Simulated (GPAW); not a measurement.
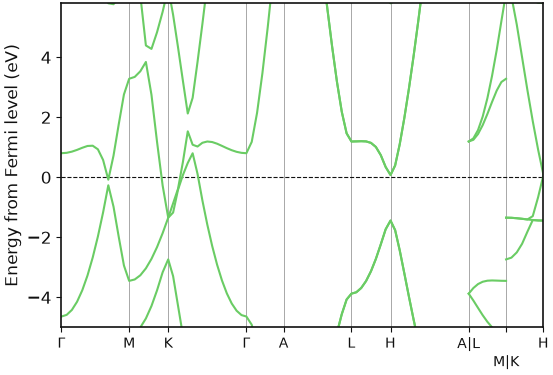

Write a caption that states what the plot shows.

Band structure of hcp Be, space group P6_3/mmc, 2 atoms in the cell (a = 2.285 Å, c = 3.584 Å (hexagonal axes)). GPAW; vdW-DF-cx, GPAW PAW data sets (gpaw-data 1.2.1), no spin polarisation, no spin-orbit coupling, 11×11×6 k mesh, 800 eV cutoff, Fermi-Dirac smearing of 0.05 eV. Energies are counted from the Fermi level.

A metal: bands cross the Fermi level along this path. At Γ the nearest levels lie 4.64 eV below and 0.80 eV above the Fermi level.

The PAW data sets were made with another functional. The k mesh is thin for a metal, so its Fermi level is uncertain. Bands are joined in order of energy, so crossings between the computed points show as kinks or gaps.

Time and hardware: the vdW-DF-cx band structure behind this (2 atoms in its input) took 11 s on one thread of Intel Xeon Platinum 8488C (Sapphire Rapids). The host was shared with other jobs.
